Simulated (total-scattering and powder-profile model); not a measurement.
# When intensities mislead: texture in Sr₂VMoO₆

Sr₂VMoO₆ (space group P4/mmm, No. 123); a = 4.042 Å and c = 7.839 Å (computed by DFT). The lines were simulated for Co Kα₁ and Kα₂ radiation, once for crystallites that point in all directions alike and once for a sample with a preferred orientation. Lines that stand closer than their width are drawn as one, and each pattern is scaled to its own strongest.

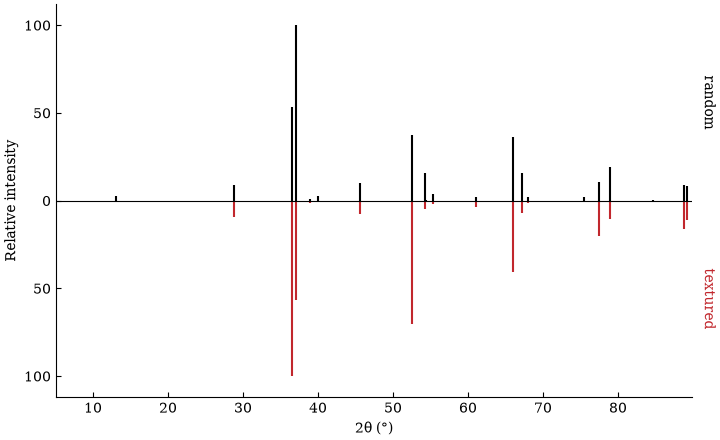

The clearest sign is the peak at 36.5°, (110): 53 % of the strongest in the random powder, 100 % in the textured one. The texture follows the March–Dollase function with parameter 1.5, over 1: crystallites lie mostly with (001) planes standing on the sample's surface, as needles do, and reflections of planes near to (001) lose. Positions don't change, so such a pattern still fits the lattice but not the intensities that the structure alone would give. Whether Sr₂VMoO₆ takes this structure at room conditions isn't tested here.
